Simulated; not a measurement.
# C₃H₁₂GaN: one molecule under many settings

How do the results and run time of C₃H₁₂GaN respond when the settings are drawn wide?

The runs use an electronic-structure code, Gaussian basis; the settings change from run to run.

## 1. The geometry

An earlier PBE0-D4 in a triple-zeta def2 set relaxation fixed the geometry.

SMILES `[CH3][Ga-]([CH3])([CH3])[NH3+]`, 17 atoms, charge 0, spin multiplicity 1.

Atoms are counted from 1 here; the program's logs count them from 0.

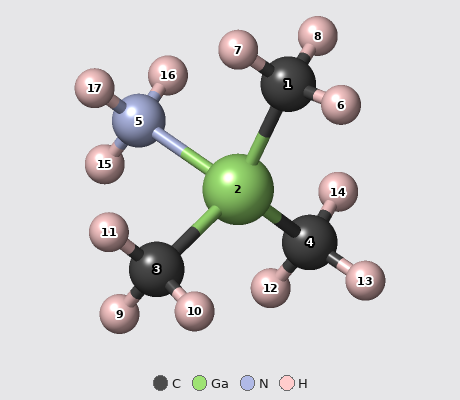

The geometry (carbon dark grey, gallium green, nitrogen light blue, hydrogen pink); atoms are numbered from 1 in the order of the file.

## 2. r2SCANh/def2-SVPD

Options: coordinates scaled by 1.12, D3(BJ) with three-body dispersion, the search for lower states set to full.

Contents of in.yaml:

```yaml
crystal:
  periodic: [false, false, false]
  atoms:
    - {symbol: C, position_ang: [-0.795960, 0.869082, -1.994220]}
    - {symbol: Ga, position_ang: [0.174409, -0.175468, -0.273696]}
    - {symbol: C, position_ang: [2.269043, 0.399356, 0.250583]}
    - {symbol: C, position_ang: [-0.483819, -2.260251, 0.187801]}
    - {symbol: N, position_ang: [-0.982646, 0.980066, 1.548469]}
    - {symbol: H, position_ang: [-0.354940, 0.442764, -3.054996]}
    - {symbol: H, position_ang: [-0.585506, 2.076395, -1.981960]}
    - {symbol: H, position_ang: [-2.008854, 0.694982, -2.018356]}
    - {symbol: H, position_ang: [2.596380, -0.003461, 1.360843]}
    - {symbol: H, position_ang: [3.057905, -0.088045, -0.550430]}
    - {symbol: H, position_ang: [2.437787, 1.612892, 0.221627]}
    - {symbol: H, position_ang: [-0.105844, -2.632242, 1.292656]}
    - {symbol: H, position_ang: [-0.017967, -3.045095, -0.629812]}
    - {symbol: H, position_ang: [-1.702487, -2.382178, 0.142137]}
    - {symbol: H, position_ang: [-0.631247, 0.595102, 2.556832]}
    - {symbol: H, position_ang: [-2.104144, 0.818759, 1.480046]}
    - {symbol: H, position_ang: [-0.783278, 2.096781, 1.507724]}
basis:
  gaussian: {orbitals: def2-SVPD}
hamiltonian: {xc: {name: r2SCANh}, dispersion: d3bjatm}
scf: {lower_state_search: full}
output: {forces: true}
```

The run is started by

```console
$ dft run in.yaml --threads 4 --pin off --events-out ev --progress --plain --max-ram 11315MiB
```

The log of the run (excerpt; [...] marks lines left out):

```text
Functional definition: r2SCANh
  name "r2SCANh"
  cite "Bursch, Neugebauer, Ehlert & Grimme, J. Chem. Phys. 156, 134105 (2022) doi:10.1063/5.0086040"
  cite "Furness, Kaplan, Ning, Perdew & Sun, J. Phys. Chem. Lett. 11, 8208 (2020) doi:10.1021/acs.jpclett.0c02405"
  cite "Furness, Kaplan, Ning, Perdew & Sun, J. Phys. Chem. Lett. 11, 9248 (2020) doi:10.1021/acs.jpclett.0c03077"
  parent r2scan
[...]
1868 factors; their error is unknown
[...]
mean field -57158.53624977 eV, -2100.5374637316 hartree, gradient 3.2e-5 eV, S^2 0.000000; 0 other end points of the search recorded, 0 dependent functions left out
[...]
reference -57158.53626744 eV, -2100.5374643810 hartree; 34, 34 occupied and 180, 180 virtual orbitals, 1868 factors
Total energy: -57158.63310674 eV, -2100.5410231595 hartree
Atom 0 at    -0.795960     0.869082    -1.994220 Å, force    -0.426017     0.463692    -0.877842 eV/Å
Atom 1 at     0.174409    -0.175468    -0.273696 Å, force     0.123829    -0.123998    -0.196449 eV/Å
Atom 2 at     2.269043     0.399356     0.250583 Å, force     1.035821     0.237858     0.194666 eV/Å
Atom 3 at    -0.483819    -2.260251     0.187801 Å, force    -0.281197    -1.030471     0.162805 eV/Å
Atom 4 at    -0.982646     0.980066     1.548469 Å, force    -1.136000     1.135839     1.790251 eV/Å
Atom 5 at    -0.354940     0.442764    -3.054996 Å, force    -1.058663     1.021867     2.600230 eV/Å
Atom 6 at    -0.585506     2.076395    -1.981960 Å, force    -0.515306    -2.930054    -0.012666 eV/Å
Atom 7 at    -2.008854     0.694982    -2.018356 Å, force     2.943753     0.426482     0.076202 eV/Å
Atom 8 at     2.596380    -0.003461     1.360843 Å, force    -0.810044     0.984033    -2.688363 eV/Å
Atom 9 at     3.057905    -0.088045    -0.550430 Å, force    -1.944754     1.176743     1.938989 eV/Å
Atom 10 at     2.437787     1.612892     0.221627 Å, force    -0.424332    -2.943757     0.079827 eV/Å
Atom 11 at    -0.105844    -2.632242     1.292656 Å, force    -0.923306     0.918450    -2.675296 eV/Å
Atom 12 at    -0.017967    -3.045095    -0.629812 Å, force    -1.122723     1.934886     1.980538 eV/Å
Atom 13 at    -1.702487    -2.382178     0.142137 Å, force     2.956251     0.310434     0.120728 eV/Å
Atom 14 at    -0.631247     0.595102     2.556832 Å, force    -1.273002     1.384369    -3.186799 eV/Å
Atom 15 at    -2.104144     0.818759     1.480046 Å, force     3.623178     0.640875     0.392586 eV/Å
Atom 16 at    -0.783278     2.096781     1.507724 Å, force    -0.767487    -3.607245     0.300592 eV/Å
Dipole moment:    -0.440983     0.440467     0.694723 e Å
```

Run time: 7 s. Hardware: 4 threads of Arm Neoverse V2, shared host; peak memory 0.77 GiB.

Largest force 3.700 eV/Å, dipole 4.48 D.

## 3. B97/cc-pVTZ-DK

Set apart from the defaults: atoms shaken by 0.03 Å, the search for lower states set to light.

Contents of in.yaml:

```yaml
crystal:
  periodic: [false, false, false]
  atoms:
    - {symbol: C, position_ang: [-0.705141, 0.746022, -1.746289]}
    - {symbol: Ga, position_ang: [0.164946, -0.150165, -0.249009]}
    - {symbol: C, position_ang: [2.021885, 0.344762, 0.227593]}
    - {symbol: C, position_ang: [-0.443280, -1.960192, 0.168949]}
    - {symbol: N, position_ang: [-0.870922, 0.869292, 1.448733]}
    - {symbol: H, position_ang: [-0.343563, 0.415112, -2.775920]}
    - {symbol: H, position_ang: [-0.544057, 1.867522, -1.769673]}
    - {symbol: H, position_ang: [-1.743562, 0.601767, -1.793610]}
    - {symbol: H, position_ang: [2.330459, -0.033608, 1.227786]}
    - {symbol: H, position_ang: [2.708313, -0.077498, -0.508645]}
    - {symbol: H, position_ang: [2.174308, 1.451113, 0.212621]}
    - {symbol: H, position_ang: [-0.083608, -2.345780, 1.171871]}
    - {symbol: H, position_ang: [-0.054487, -2.757675, -0.578605]}
    - {symbol: H, position_ang: [-1.518495, -2.115549, 0.110358]}
    - {symbol: H, position_ang: [-0.603477, 0.504475, 2.288185]}
    - {symbol: H, position_ang: [-1.872936, 0.751176, 1.278053]}
    - {symbol: H, position_ang: [-0.696845, 1.884319, 1.327842]}
basis:
  gaussian: {orbitals: cc-pVTZ-DK}
hamiltonian: {xc: {name: B97}}
scf: {lower_state_search: light}
```

Same command.

The log of the run (excerpt; [...] marks lines left out):

```text
Functional definition: B97
  name "B97"
  cite "Becke, J. Chem. Phys. 107, 8554 (1997) doi:10.1063/1.475007"
[...]
      + integral(e_c_pw_opposite_spin*poly(b97_u_opposite, cos0, cos1, cos2))
1797 factors; their error is unknown
[...]
mean field -57692.77356916 eV, -2120.1703231001 hartree, gradient 4.0e-5 eV, S^2 0.000000; 0 other end points of the search recorded, 0 dependent functions left out
reference -57692.77360122 eV, -2120.1703242783 hartree; 34, 34 occupied and 297, 297 virtual orbitals, 1797 factors
Total energy: -57692.77360122 eV, -2120.1703242783 hartree
Relativity: scalar
```

It took 9 s on 4 threads of Arm Neoverse V2, shared host; peak memory 0.95 GiB.

## 4. BHLYP/x2c-TZVPPall

This run has coordinates scaled by 1.12, D4 dispersion, relativity set to none, the search for lower states set to off.

Contents of in.yaml:

```yaml
crystal:
  periodic: [false, false, false]
  atoms:
    - {symbol: C, position_ang: [-0.795960, 0.869082, -1.994220]}
    - {symbol: Ga, position_ang: [0.174409, -0.175468, -0.273696]}
    - {symbol: C, position_ang: [2.269043, 0.399356, 0.250583]}
    - {symbol: C, position_ang: [-0.483819, -2.260251, 0.187801]}
    - {symbol: N, position_ang: [-0.982646, 0.980066, 1.548469]}
    - {symbol: H, position_ang: [-0.354940, 0.442764, -3.054996]}
    - {symbol: H, position_ang: [-0.585506, 2.076395, -1.981960]}
    - {symbol: H, position_ang: [-2.008854, 0.694982, -2.018356]}
    - {symbol: H, position_ang: [2.596380, -0.003461, 1.360843]}
    - {symbol: H, position_ang: [3.057905, -0.088045, -0.550430]}
    - {symbol: H, position_ang: [2.437787, 1.612892, 0.221627]}
    - {symbol: H, position_ang: [-0.105844, -2.632242, 1.292656]}
    - {symbol: H, position_ang: [-0.017967, -3.045095, -0.629812]}
    - {symbol: H, position_ang: [-1.702487, -2.382178, 0.142137]}
    - {symbol: H, position_ang: [-0.631247, 0.595102, 2.556832]}
    - {symbol: H, position_ang: [-2.104144, 0.818759, 1.480046]}
    - {symbol: H, position_ang: [-0.783278, 2.096781, 1.507724]}
basis:
  gaussian: {orbitals: x2c-TZVPPall}
hamiltonian: {xc: {name: BHLYP}, dispersion: d4, pseudopotentials: {relativity: none}}
scf: {lower_state_search: off}
```

Launched as before.

The log of the run (excerpt; [...] marks lines left out):

```text
Functional definition: BHLYP
  name "BHLYP"
  cite "Becke, J. Chem. Phys. 98, 1372 (1993) doi:10.1063/1.464304"
  cite "Becke, Phys. Rev. A 38, 3098 (1988) doi:10.1103/PhysRevA.38.3098"
  cite "Lee, Yang & Parr, Phys. Rev. B 37, 785 (1988) doi:10.1103/PhysRevB.37.785"
[...]
1990 factors; their error is unknown
[...]
mean field -56953.47569034 eV, -2093.0016271678 hartree, gradient 3.0e-6 eV, S^2 0.000000; 0 other end points of the search recorded, 0 dependent functions left out
reference -56953.47594672 eV, -2093.0016365893 hartree; 34, 34 occupied and 306, 306 virtual orbitals, 1990 factors
WARN: the results are in doubt because the basis set is contracted for relativity, which is off
Total energy: -56953.86657537 eV, -2093.0159919276 hartree
In doubt: the basis set is contracted for relativity, which is off
Checks for a lower state left out: stability, starts, cluster_reference, orbital_swaps, neighbouring_geometries, increment
```

Run time: 2.8 s. Hardware: 4 threads of Arm Neoverse V2, shared host; peak memory 0.86 GiB.

## 5. B3LYP/def2-TZVPD

Options: multiplicity 3, atoms shaken by 0.15 Å, a grid of angular degree 47, D4 dispersion, high accuracy.

Contents of in.yaml:

```yaml
crystal:
  periodic: [false, false, false]
  atoms:
    - {symbol: C, position_ang: [-0.827189, 0.843701, -1.591651]}
    - {symbol: Ga, position_ang: [-0.007424, -0.116987, -0.257389]}
    - {symbol: C, position_ang: [2.310483, 0.347609, 0.420661]}
    - {symbol: C, position_ang: [-0.697322, -1.922197, -0.076598]}
    - {symbol: N, position_ang: [-0.763187, 0.628364, 1.281740]}
    - {symbol: H, position_ang: [-0.553446, 0.470657, -2.970606]}
    - {symbol: H, position_ang: [-0.597368, 1.895817, -1.650209]}
    - {symbol: H, position_ang: [-1.703487, 0.432964, -1.595205]}
    - {symbol: H, position_ang: [2.357202, -0.024156, 1.015989]}
    - {symbol: H, position_ang: [2.898172, -0.162477, -0.427706]}
    - {symbol: H, position_ang: [2.234435, 1.556453, 0.179305]}
    - {symbol: H, position_ang: [-0.044676, -2.487635, 1.367744]}
    - {symbol: H, position_ang: [-0.133450, -2.811824, -0.471163]}
    - {symbol: H, position_ang: [-1.523340, -2.217088, 0.167933]}
    - {symbol: H, position_ang: [-0.698956, 0.306791, 2.083727]}
    - {symbol: H, position_ang: [-2.017778, 0.549696, 1.271819]}
    - {symbol: H, position_ang: [-0.618112, 2.242445, 1.585518]}
basis:
  gaussian: {orbitals: def2-TZVPD, final_grid: {core_spheres: 20, valence_spheres: 16, degree: 47}}
magnetization: {spin_polarized: true, initial_magnetization: 2}
hamiltonian: {xc: {name: B3LYP}, dispersion: d4}
accuracy: high
output: {forces: true}
```

Same command.

The log of the run (excerpt; [...] marks lines left out):

```text
Functional definition: B3LYP
  name "B3LYP"
  cite "Stephens, Devlin, Chabalowski & Frisch, J. Phys. Chem. 98, 11623 (1994) doi:10.1021/j100096a001"
  cite "Becke, Phys. Rev. A 38, 3098 (1988) doi:10.1103/PhysRevA.38.3098"
  cite "Lee, Yang & Parr, Phys. Rev. B 37, 785 (1988) doi:10.1103/PhysRevB.37.785"
  cite "Vosko, Wilk & Nusair, Can. J. Phys. 58, 1200 (1980) doi:10.1139/p80-159"
[...]
5281 factors; integrals over basis functions are off by at most 4.6e-9 eV
[...]
mean field -57160.92870219 eV, -2100.6253847364 hartree, gradient 7.6e-8 eV, S^2 2.009894; 2 other end points of the search recorded, 0 dependent functions left out
[...]
reference -57160.92875971 eV, -2100.6253868501 hartree; 35, 33 occupied and 275, 277 virtual orbitals, 5281 factors
Total energy: -57161.57158080 eV, -2100.6490100897 hartree
[...]
Atom 7 at    -1.703487     0.432964    -1.595205 Å, force    -5.703859    -1.463481     0.401756 eV/Å
Atom 8 at     2.357202    -0.024156     1.015989 Å, force     2.447199   -23.219315    39.788414 eV/Å
Atom 9 at     2.898172    -0.162477    -0.427706 Å, force    -1.104399     0.790953     1.119257 eV/Å
Atom 10 at     2.234435     1.556453     0.179305 Å, force    -0.028234    -3.513648     1.443490 eV/Å
Atom 11 at    -0.044676    -2.487635     1.367744 Å, force    -1.300652     1.582483    -2.726420 eV/Å
Atom 12 at    -0.133450    -2.811824    -0.471163 Å, force    -0.704959     0.899338    -0.527086 eV/Å
Atom 13 at    -1.523340    -2.217088     0.167933 Å, force    -9.683127    -2.558391     2.528808 eV/Å
Atom 14 at    -0.698956     0.306791     2.083727 Å, force     1.691865    -3.888940     9.823584 eV/Å
Atom 15 at    -2.017778     0.549696     1.271819 Å, force     4.475819     0.417953    -0.618169 eV/Å
Atom 16 at    -0.618112     2.242445     1.585518 Å, force     0.167388     0.149292     0.029039 eV/Å
Dipole moment:     0.570985    -0.457830    -0.343265 e Å
```

Run time: 50 s. Hardware: 4 threads of Arm Neoverse V2, shared host; peak memory 3.8 GiB.

Largest force 49.791 eV/Å, dipole 3.88 D, ⟨S²⟩ 2.010.

## 6. r2SCAN0/def2-TZVPP

Set apart from the defaults: unrestricted orbitals, D3(BJ) with three-body dispersion.

Contents of in.yaml:

```yaml
crystal:
  periodic: [false, false, false]
  atoms:
    - {symbol: C, position_ang: [-0.710678, 0.775966, -1.780554]}
    - {symbol: Ga, position_ang: [0.155723, -0.156668, -0.244371]}
    - {symbol: C, position_ang: [2.025932, 0.356568, 0.223735]}
    - {symbol: C, position_ang: [-0.431981, -2.018081, 0.167679]}
    - {symbol: N, position_ang: [-0.877362, 0.875059, 1.382562]}
    - {symbol: H, position_ang: [-0.316911, 0.395325, -2.727675]}
    - {symbol: H, position_ang: [-0.522774, 1.853925, -1.769607]}
    - {symbol: H, position_ang: [-1.793620, 0.620520, -1.802103]}
    - {symbol: H, position_ang: [2.318196, -0.003090, 1.215039]}
    - {symbol: H, position_ang: [2.730272, -0.078612, -0.491455]}
    - {symbol: H, position_ang: [2.176595, 1.440082, 0.197881]}
    - {symbol: H, position_ang: [-0.094504, -2.350216, 1.154157]}
    - {symbol: H, position_ang: [-0.016042, -2.718835, -0.562332]}
    - {symbol: H, position_ang: [-1.520077, -2.126945, 0.126908]}
    - {symbol: H, position_ang: [-0.563614, 0.531341, 2.282886]}
    - {symbol: H, position_ang: [-1.878700, 0.731034, 1.321470]}
    - {symbol: H, position_ang: [-0.699356, 1.872126, 1.346183]}
basis:
  gaussian: {orbitals: def2-TZVPP}
magnetization: {spin_polarized: true, initial_magnetization: 0}
hamiltonian: {xc: {name: r2SCAN0}, dispersion: d3bjatm}
output: {forces: true}
```

Launched as before.

The log of the run (excerpt; [...] marks lines left out):

```text
Functional definition: r2SCAN0
  name "r2SCAN0"
  cite "Bursch, Neugebauer, Ehlert & Grimme, J. Chem. Phys. 156, 134105 (2022) doi:10.1063/5.0086040"
  cite "Furness, Kaplan, Ning, Perdew & Sun, J. Phys. Chem. Lett. 11, 8208 (2020) doi:10.1021/acs.jpclett.0c02405"
  cite "Furness, Kaplan, Ning, Perdew & Sun, J. Phys. Chem. Lett. 11, 9248 (2020) doi:10.1021/acs.jpclett.0c03077"
  parent r2scan
[...]
1816 factors; their error is unknown
[...]
mean field -57173.61437884 eV, -2101.0915747546 hartree, gradient 2.0e-5 eV, S^2 0.000000; 0 other end points of the search recorded, 0 dependent functions left out
[...]
reference -57173.61439217 eV, -2101.0915752447 hartree; 34, 34 occupied and 306, 306 virtual orbitals, 1816 factors
Total energy: -57173.73108902 eV, -2101.0958637747 hartree
Atom 0 at    -0.710678     0.775966    -1.780554 Å, force    -0.009994     0.011873    -0.040150 eV/Å
[...]
Atom 7 at    -1.793620     0.620520    -1.802103 Å, force     0.163946     0.028619    -0.000784 eV/Å
Atom 8 at     2.318196    -0.003090     1.215039 Å, force    -0.039495     0.058614    -0.150783 eV/Å
Atom 9 at     2.730272    -0.078612    -0.491455 Å, force    -0.102229     0.071919     0.115517 eV/Å
Atom 10 at     2.176595     1.440082     0.197881 Å, force    -0.016739    -0.165089     0.007460 eV/Å
Atom 11 at    -0.094504    -2.350216     1.154157 Å, force    -0.055672     0.045175    -0.149879 eV/Å
Atom 12 at    -0.016042    -2.718835    -0.562332 Å, force    -0.068403     0.101819     0.118152 eV/Å
Atom 13 at    -1.520077    -2.126945     0.126908 Å, force     0.165725     0.010516     0.009236 eV/Å
Atom 14 at    -0.563614     0.531341     2.282886 Å, force    -0.085205     0.092401    -0.211858 eV/Å
Atom 15 at    -1.878700     0.731034     1.321470 Å, force     0.240933     0.042899     0.026565 eV/Å
Atom 16 at    -0.699356     1.872126     1.346183 Å, force    -0.051333    -0.239749     0.020563 eV/Å
Dipole moment:    -0.440750     0.440214     0.694315 e Å
```

It took 17 s on 4 threads of Arm Neoverse V2, shared host; peak memory 1.6 GiB.

Largest force 0.246 eV/Å, dipole 4.48 D, ⟨S²⟩ 0.000.

## 7. B97/def2-TZVPP

Set apart from the defaults: multiplicity 3, atoms shaken by 0.08 Å, finite nuclei.

Contents of in.yaml:

```yaml
crystal:
  periodic: [false, false, false]
  atoms:
    - {symbol: C, position_ang: [-0.701467, 0.699974, -1.656170]}
    - {symbol: Ga, position_ang: [0.048219, -0.110638, -0.226778]}
    - {symbol: C, position_ang: [1.984178, 0.464400, 0.171395]}
    - {symbol: C, position_ang: [-0.490473, -2.059034, 0.099012]}
    - {symbol: N, position_ang: [-0.852199, 0.965035, 1.424456]}
    - {symbol: H, position_ang: [-0.236260, 0.329792, -2.766776]}
    - {symbol: H, position_ang: [-0.601521, 1.745490, -1.754010]}
    - {symbol: H, position_ang: [-1.974921, 0.564689, -1.780930]}
    - {symbol: H, position_ang: [2.356659, 0.081249, 1.289071]}
    - {symbol: H, position_ang: [2.706285, -0.003162, -0.488288]}
    - {symbol: H, position_ang: [2.133876, 1.464320, 0.124502]}
    - {symbol: H, position_ang: [-0.061873, -2.467284, 0.998210]}
    - {symbol: H, position_ang: [-0.024935, -2.728784, -0.615579]}
    - {symbol: H, position_ang: [-1.575354, -2.031489, 0.043089]}
    - {symbol: H, position_ang: [-0.557667, 0.580969, 2.436474]}
    - {symbol: H, position_ang: [-1.894628, 0.649666, 1.295970]}
    - {symbol: H, position_ang: [-0.740981, 1.924994, 1.314285]}
basis:
  gaussian: {orbitals: def2-TZVPP, nuclear_model: gaussian}
magnetization: {spin_polarized: true, initial_magnetization: 2}
hamiltonian: {xc: {name: B97}}
output: {forces: true}
```

The command is unchanged.

The log of the run (excerpt; [...] marks lines left out):

```text
Functional definition: B97
  name "B97"
  cite "Becke, J. Chem. Phys. 107, 8554 (1997) doi:10.1063/1.475007"
[...]
      + integral(e_c_pw_opposite_spin*poly(b97_u_opposite, cos0, cos1, cos2))
1806 factors; their error is unknown
[...]
mean field -57166.10306388 eV, -2100.8155390212 hartree, gradient 2.7e-5 eV, S^2 2.010183; 6 other end points of the search recorded, 0 dependent functions left out
[...]
reference -57166.10311875 eV, -2100.8155410378 hartree; 35, 33 occupied and 305, 307 virtual orbitals, 1806 factors
Total energy: -57166.10311875 eV, -2100.8155410378 hartree
Atom 0 at    -0.701467     0.699974    -1.656170 Å, force    -3.463339    -0.810131    -6.328638 eV/Å
Atom 1 at     0.048219    -0.110638    -0.226778 Å, force    -0.438743     0.047495     3.007137 eV/Å
Atom 2 at     1.984178     0.464400     0.171395 Å, force     3.019494    -4.556689     3.583227 eV/Å
[...]
Atom 7 at    -1.974921     0.564689    -1.780930 Å, force     3.394264     0.093992     0.507659 eV/Å
Atom 8 at     2.356659     0.081249     1.289071 Å, force    -1.516897     0.889099    -2.575328 eV/Å
Atom 9 at     2.706285    -0.003162    -0.488288 Å, force    -0.167883    -0.482433    -0.711114 eV/Å
Atom 10 at     2.133876     1.464320     0.124502 Å, force    -0.577217     3.476334    -0.228992 eV/Å
Atom 11 at    -0.061873    -2.467284     0.998210 Å, force    -0.320790     0.442164     1.008654 eV/Å
Atom 12 at    -0.024935    -2.728784    -0.615579 Å, force    -0.087248     0.135117    -1.052766 eV/Å
Atom 13 at    -1.575354    -2.031489     0.043089 Å, force    -0.182962     0.368019     0.097407 eV/Å
Atom 14 at    -0.557667     0.580969     2.436474 Å, force    -0.303227     0.961062    -1.638458 eV/Å
Atom 15 at    -1.894628     0.649666     1.295970 Å, force     1.179362     0.828791     0.218196 eV/Å
Atom 16 at    -0.740981     1.924994     1.314285 Å, force     0.106212     2.856956     0.022126 eV/Å
Dipole moment:     0.449061    -0.231727    -0.229001 e Å
```

It took 38 s on 4 threads of Arm Neoverse V2, shared host; peak memory 1.8 GiB.

Largest force 7.260 eV/Å, dipole 2.66 D, ⟨S²⟩ 2.010.

(Part 1 of 2 ends here.)
